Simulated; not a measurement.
# Neighbours in BaPbO₃, shell by shell

BaPbO₃ (space group Pm3̄m, No. 221), a = 4.282 Å. Cell and atoms were relaxed with PBEsol.

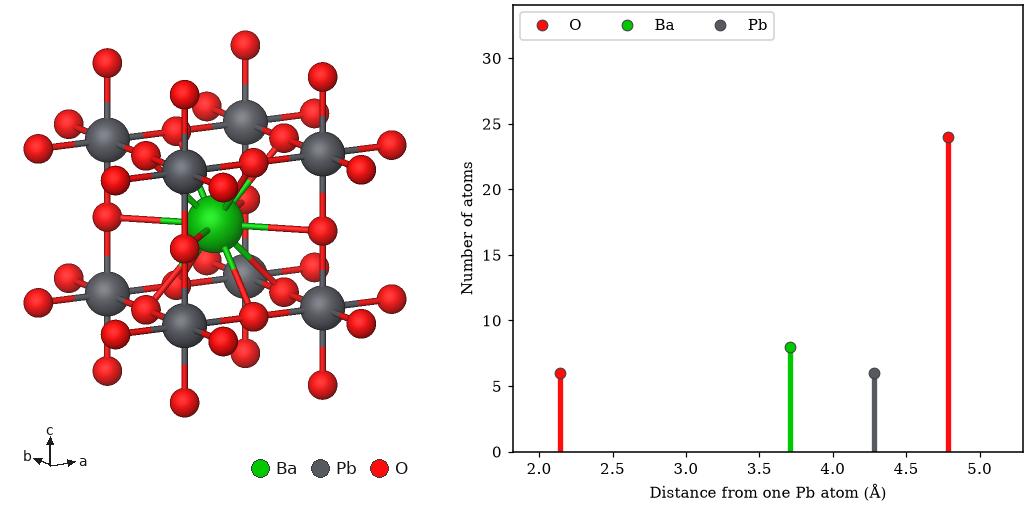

Counting outward from one Pb, the atoms come in shells: 6 O at 2.14 Å, 8 Ba at 3.71 Å, 6 Pb at 4.28 Å and 24 O at 4.79 Å. These are the distances at which a pair distribution function of the crystal peaks. The nearest other Pb atoms lie 4.28 Å away, 2.00 times as far as the first shell.

```
distance (Å)  element  atoms
       2.141        O      6
       3.709       Ba      8
       4.282       Pb      6
       4.788        O     24
```

The structure is taken as given: this run doesn't tell whether it is the form that the compound takes at room conditions.

The run (cell relaxation, PBEsol, BaPbO3, 5 atoms, k-mesh 8×8×8, cutoff 420 eV) took 11 s on 4 threads of Arm Neoverse V2, shared host.
